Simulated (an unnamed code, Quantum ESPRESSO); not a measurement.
## GaP: vibrational entropy S against temperature, fitted and tested on a withheld row

System: GaP, 1 Ga and 1 P in the cell, space group F-43m. Cell as run: a = 3.812, b = 3.812, c = 3.812 Å, angles 60.0, 60.0, 60.0°, 2 atoms.

Method: DFT LDA, scalar-relativistic, plane waves, JTH PAW pseudopotentials (Quantum ESPRESSO 7.5). Settings shared by all rows: cutoff 50 Ry, 8×8×8 k-mesh, fixed occupations, 4×4×4 q-mesh, acoustic sum rule “simple”, DOS mesh 14×14×14. QE JTH and the unnamed code, PseudoDojo differ by 0.7 cm⁻¹ in the root mean square and by 1.2 cm⁻¹ at most, 0.3 % of the highest mode compared (acoustic modes at Γ left out; ph.x's values are those before the sum rule); the two use different potentials, and the cell was not relaxed for the second set. These are harmonic frequencies at zero temperature: anharmonic shifts and linewidths and thermal expansion are left out. The unnamed code's log warns that force constants on this k mesh are to be taken as unconverged, an error that the frequencies of both programs share.

Harmonic thermodynamic functions per atom, summed over the density of states scaled to three modes an atom; melting is ignored.

Results; the value marked ? is withheld:

| temperature (K) | vibrational entropy S (J/mol-atom/K) |
| --- | --- |
| 0 | 0.00 |
| 50 | 2.11 |
| 100 | 7.32 |
| 200 | 17.58 |
| 300 | 25.79 |
| 400 | 32.23 |
| 500 | 37.44 |
| 600 | 41.79 |
| 700 | 45.51 |
| 800 | 48.76 |
| 900 | 51.65 |
| 1000 | ? |

**Question.** What vibrational entropy S should the row at temperature = 1000 K hold? Fit a suitable law to the other rows.

**Law.** At high temperature the harmonic entropy is S = 3R [ln(T/θ₀) + 1] + b/T², with kθ₀ the geometric mean of ħω, so S − 3R ln T is a straight line in 1/T² (3R = 24.943 J/(mol K), T in K). Only rows from 300 K up are used. In symbols, S − 3R ln T = c0 + c1 (10⁴/T²), with vibrational entropy S in J/mol-atom/K.

**Fit.** Least squares on 7 rows: the means are 0.0413953 for 10⁴/T² and -117.563 for S − 3R ln T; the sums about the means are Sxx = 0.00744136 and Sxy = 0.116601. So c1 = Sxy/Sxx = 15.6693 and c0 = -117.563 − c1 × 0.0413953 = -118.212.

| temperature (K) | 10⁴/T² | S − 3R ln T | computed | fit | computed − fit |
| --- | --- | --- | --- | --- | --- |
| 300 | 0.11111 | -116.4817 | 25.79 | 25.801 | -0.011 |
| 400 | 0.0625 | -117.2175 | 32.23 | 32.215 | 0.015 |
| 500 | 0.04 | -117.5735 | 37.44 | 37.428 | 0.012 |
| 600 | 0.027778 | -117.7712 | 41.79 | 41.784 | 0.006 |
| 700 | 0.020408 | -117.8962 | 45.51 | 45.514 | -0.004 |
| 800 | 0.015625 | -117.9769 | 48.76 | 48.770 | -0.010 |
| 900 | 0.012346 | -118.0249 | 51.65 | 51.656 | -0.006 |

The intercept is 3R (1 − ln θ₀), so θ₀ = exp(1 − c0/3R) = 311 K, or 216 cm⁻¹.

**Prediction.** At temperature = 1000 K, 10⁴/T² = 0.01, the fit gives S − 3R ln T = -118.0553, so the law predicts 54.248 J/mol-atom/K. The computed value is 54.24 J/mol-atom/K, 0.008 below the prediction (under 0.1 % of it). The row lies beyond the fitted rows, so this is an extrapolation.

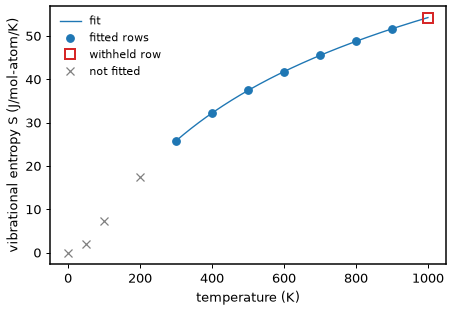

The rows, the fitted law and the withheld row.

Wall times in the study that this comes from, which may hold more runs than are used here (LDA, GaP, 2 atoms, k-mesh 8×8×8, cutoff 50 Ry), on shared hosts:

| program | run | q-mesh | hardware | wall time |
| --- | --- | --- | --- | --- |
| Quantum ESPRESSO's pw.x | SCF | – | 4 MPI ranks of Arm Neoverse V1 | 5.5 s |
| Quantum ESPRESSO's ph.x | phonons by linear response | 4×4×4 | 4 MPI ranks of Arm Neoverse V1 | 43 min |
| Quantum ESPRESSO's matdyn.x | phonon density of states | 4×4×4 | 1 thread of Arm Neoverse V1 | 3 s |

Each time is that of one step. Some steps read the files of earlier runs, which need not all be listed here.

[Hosts, paths, dates, database ids (printed as entryN), source tags and the programs' standing remarks are cut or masked in the printed files.]
